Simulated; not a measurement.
# Relaxation around Nb on the Si site in Si₃N₄

Nb on the Si site in Si₃N₄, a crystal with space group P6₃/m: charge state −1, in a supercell of 126 atoms. The atoms were relaxed with PBEsol.

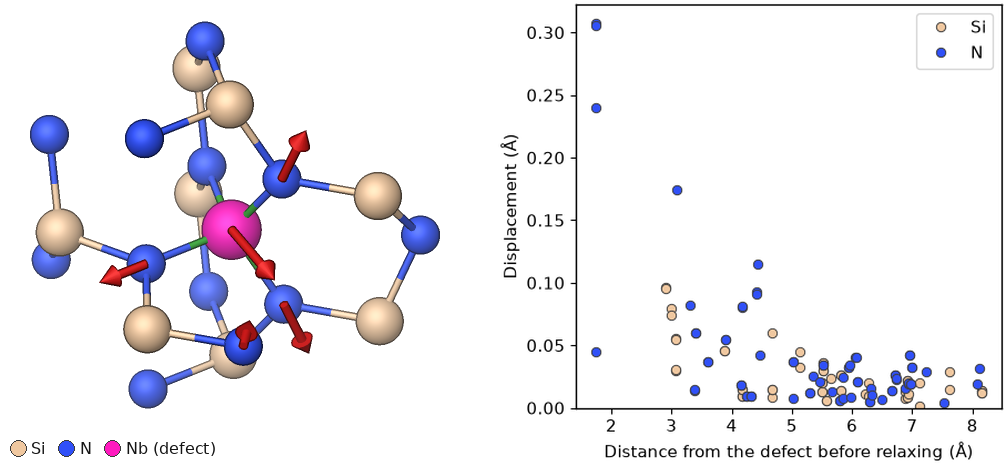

Left: the surroundings of the defect before relaxing, with arrows 4 times as long as the displacements. Right: how far each other atom moves.

The nearest neighbours of the Nb atom are four N. Their distance from it grows from 1.74 to 1.99 Å on average. They don't all do so alike: afterwards they lie between 1.92 and 2.13 Å away. Nb itself leaves the site's centre by 0.39 Å. The largest displacement of another atom is 0.31 Å; beyond 4.4 Å, half the shortest distance between a defect and its periodic image, no atom moves by more than 0.12 Å.

Measured cost: 6.2 min on 4 threads of Arm Neoverse V1, shared host (relaxation of atoms, PBEsol, NbSi53N72, 126 atoms, charge -1, k-mesh 1×1×1, cutoff 420 eV).
